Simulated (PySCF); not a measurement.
# LiF (SMILES [Li][F]) at r2SCAN/STO-3G

Aim: the vertical ionisation energy of LiF at r2SCAN/STO-3G, from 2 runs. The job is set up through a Python script.

The results are computed with PySCF 2.14.0.

17 further runs of the same task are left out: 5 that didn't finish, 12 set aside as unsound or not needed.

**1. The system as given**

LiF: 2 atoms, total charge 0, spin state singlet. SMILES: `[Li][F]`. Geometry: relaxed at PBE0-D4/def2-TZVP.

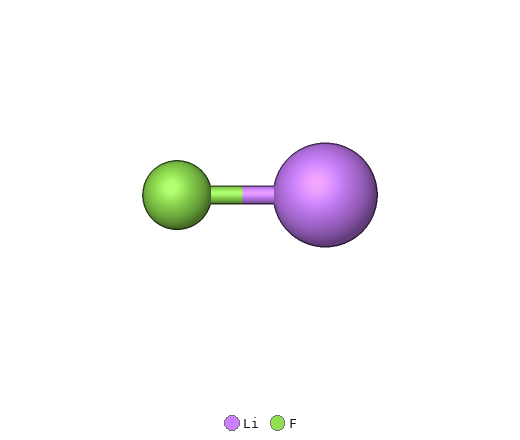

Viewed from a chosen angle; lithium purple, fluorine green.

**2. The energy at r2SCAN/STO-3G**

Input file mol.xyz:

```xyz
2
FLi
Li    -0.664430     0.218370    -0.344950
F      0.664430    -0.218370     0.344950
```

Input file run.py:

```python
from pyscf import gto, dft

mol = gto.M(
    atom='mol.xyz',
    max_memory=1860,
    basis='sto-3g',
    verbose=4,
    charge=0,
)

calc0 = dft.RKS(mol, xc='r2scan')
calc0.grids.level = 5
calc0.conv_tol = 1e-10
calc0.kernel()
if not calc0.converged:
    calc0 = calc0.newton().run(calc0.mo_coeff, calc0.mo_occ)

energy = calc0.e_tot
print(f'total energy: {energy:.8f} hartree')
```

Started as:

```bash
$ OMP_NUM_THREADS=1 python run.py
```

The log of the run:

```text
PySCF version 2.14.0

[INPUT] num. atoms = 2
[INPUT] num. electrons = 12
[INPUT] charge = 0
[INPUT] spin (= nelec alpha-beta = 2S) = 0
[INPUT] symmetry False subgroup None
[INPUT] Mole.unit = angstrom
[INPUT] Symbol           X                Y                Z      unit          X                Y                Z       unit  Magmom
[INPUT]  1 Li    -0.664430000000   0.218370000000  -0.344950000000 AA   -1.255590728945   0.412659493821  -0.651861026669 Bohr   0.0
[INPUT]  2 F      0.664430000000  -0.218370000000   0.344950000000 AA    1.255590728945  -0.412659493821   0.651861026669 Bohr   0.0

nuclear repulsion = 9.16077000317183
number of shells = 6
number of NR pGTOs = 30
number of NR cGTOs = 10
basis = sto-3g
ecp = {}

******** <class 'pyscf.dft.rks.RKS'> ********
method = RKS
initial guess = minao
damping factor = 0
level_shift factor = 0
DIIS = <class 'pyscf.scf.diis.CDIIS'>
diis_start_cycle = 1
diis_space = 8
diis_damp = 0
SCF conv_tol = 1e-10
SCF conv_tol_grad = None
SCF max_cycles = 50
direct_scf = True
direct_scf_tol = 1e-13
XC library pyscf.dft.libxc version 7.0.0
    S. Lehtola, C. Steigemann, M. J.T. Oliveira, and M. A.L. Marques.,  SoftwareX 7, 1–5 (2018)
XC functionals = r2scan
    J. W. Furness, A. D. Kaplan, J. Ning, J. P. Perdew, and J. Sun.,  J. Phys. Chem. Lett. 11, 8208-8215 (2020)
    J. W. Furness, A. D. Kaplan, J. Ning, J. P. Perdew, and J. Sun.,  J. Phys. Chem. Lett. 11, 9248-9248 (2020)
    J. W. Furness, A. D. Kaplan, J. Ning, J. P. Perdew, and J. Sun.,  J. Phys. Chem. Lett. 11, 8208-8215 (2020)
    J. W. Furness, A. D. Kaplan, J. Ning, J. P. Perdew, and J. Sun.,  J. Phys. Chem. Lett. 11, 9248-9248 (2020)
radial grids:
    Treutler-Ahlrichs [JCP 102, 346 (1995); DOI:10.1063/1.469408] (M4) radial grids

becke partition: Becke, JCP 88, 2547 (1988); DOI:10.1063/1.454033
pruning grids: <function nwchem_prune>
grids dens level: 5
symmetrized grids: False
atomic radii adjust function: <function treutler_atomic_radii_adjust>
small_rho_cutoff = 0
Set gradient conv threshold to 1e-05
Initial guess from minao.
tot grids = 85456
init E= -105.614537268497
  HOMO = -0.427198545315848  LUMO = -0.0796094628842303  gap/eV = 9.45838
cycle= 1 E= -105.639307173687  delta_E= -0.0248  |g|= 0.434  |ddm|= 1.35
  HOMO = 0.0457359716288475  LUMO = 0.17170520403393  gap/eV = 3.42780
cycle= 2 E= -98.0920715880409  delta_E= 7.55  |g|= 3.89  |ddm|= 4.43
  HOMO = -0.0896900708038924  LUMO = 0.015522865813487  gap/eV = 2.86299
cycle= 3 E= -105.770768366768  delta_E= -7.68  |g|= 0.237  |ddm|= 3.89
  HOMO = -0.11032034206155  LUMO = -0.0133406269318924  gap/eV = 2.63895
cycle= 4 E= -105.77719270374  delta_E= -0.00642  |g|= 0.191  |ddm|= 0.0636
  HOMO = -0.103266024972448  LUMO = -0.0120099751405978  gap/eV = 2.48320
cycle= 5 E= -105.770167727095  delta_E= 0.00702  |g|= 0.237  |ddm|= 0.0529
  HOMO = -0.142869751770593  LUMO = -0.018411770613872  gap/eV = 3.38667
cycle= 6 E= -105.791124250215  delta_E= -0.021  |g|= 0.00969  |ddm|= 0.279
  HOMO = -0.145222218399153  LUMO = -0.0189030335477809  gap/eV = 3.43732
cycle= 7 E= -105.791164648547  delta_E= -4.04e-05  |g|= 0.000375  |ddm|= 0.0139
  HOMO = -0.145143777074401  LUMO = -0.0189047437087723  gap/eV = 3.43514
cycle= 8 E= -105.791164708793  delta_E= -6.02e-08  |g|= 1.81e-05  |ddm|= 0.000484
  HOMO = -0.145139307533599  LUMO = -0.0189036820309437  gap/eV = 3.43505
cycle= 9 E= -105.791164708934  delta_E= -1.41e-10  |g|= 8.05e-08  |ddm|= 2.45e-05
  HOMO = -0.145139309358018  LUMO = -0.0189036760802644  gap/eV = 3.43505
cycle= 10 E= -105.791164708934  delta_E= 1.14e-13  |g|= 5.89e-08  |ddm|= 2.93e-08
  HOMO = -0.145139357596298  LUMO = -0.0189036807936434  gap/eV = 3.43505
Extra cycle  E= -105.791164708934  delta_E= -2.84e-14  |g|= 1.89e-07  |ddm|= 3.4e-07
converged SCF energy = -105.791164708934
total energy: -105.79116471 hartree
```

Wall time 2.4 s (1 thread of Intel Xeon Platinum 8259CL at 2.50GHz (Skylake/Cascade Lake), shared host); peak memory 0.15 GiB.

**3. The doublet cation, same level**

Input file input.py:

```python
from pyscf import gto, dft

mol = gto.Mole()
mol.atom = 'Li -0.664430 0.218370 -0.344950; F 0.664430 -0.218370 0.344950'
mol.verbose = 3
mol.charge = 1
mol.basis = 'sto-3g'
mol.spin = 1
mol.max_memory = 1860
mol.build()

mf = dft.UKS(mol)
mf.xc = 'r2scan'
mf.grids.level = 5
mf.conv_tol = 1e-10
mf.kernel()
if not mf.converged:
    mf = mf.newton().run(mf.mo_coeff, mf.mo_occ)

e_final = mf.e_tot
print(f'total energy: {e_final:.8f} hartree')
```

Started as:

```bash
$ OMP_NUM_THREADS=1 python input.py
```

The log of the run:

```text
WARN: HOMO -0.427198545315848 >= LUMO -0.427198545315847

converged SCF energy = -105.479737224202  <S^2> = 0.75078705  2S+1 = 2.0007869
total energy: -105.47973722 hartree
```

It took 8.4 s on 1 thread of Intel Xeon Platinum 8259CL at 2.50GHz (Skylake/Cascade Lake), shared host; peak memory 0.16 GiB.

**4. Outcome**

At r2SCAN/STO-3G:

| quantity | value |
| --- | --- |
| singlet LiF: total energy | -105.79116 Eh |
| singlet LiF: dipole moment | 2.59 D |
| singlet LiF: HOMO energy | -3.95 eV |
| singlet LiF: LUMO energy | -0.51 eV |
| singlet LiF: HOMO–LUMO gap | 3.44 eV |
| doublet cation: total energy | -105.47974 Eh |
| doublet cation: HOMO energy (highest over α and β) | -15.80 eV |
| doublet cation: LUMO energy (lowest over α and β) | -13.42 eV |
| doublet cation: ⟨S²⟩ | 0.751 |
| vertical ionisation energy (to the doublet cation) | 8.474 eV |

What this shows: Removing an electron at fixed nuclei costs 8.47 eV (818 kJ/mol). The negative HOMO energy of the first species, 3.95 eV, lies 4.52 eV below that difference. In a minimal basis such a difference can be off by several eV, whatever the method.
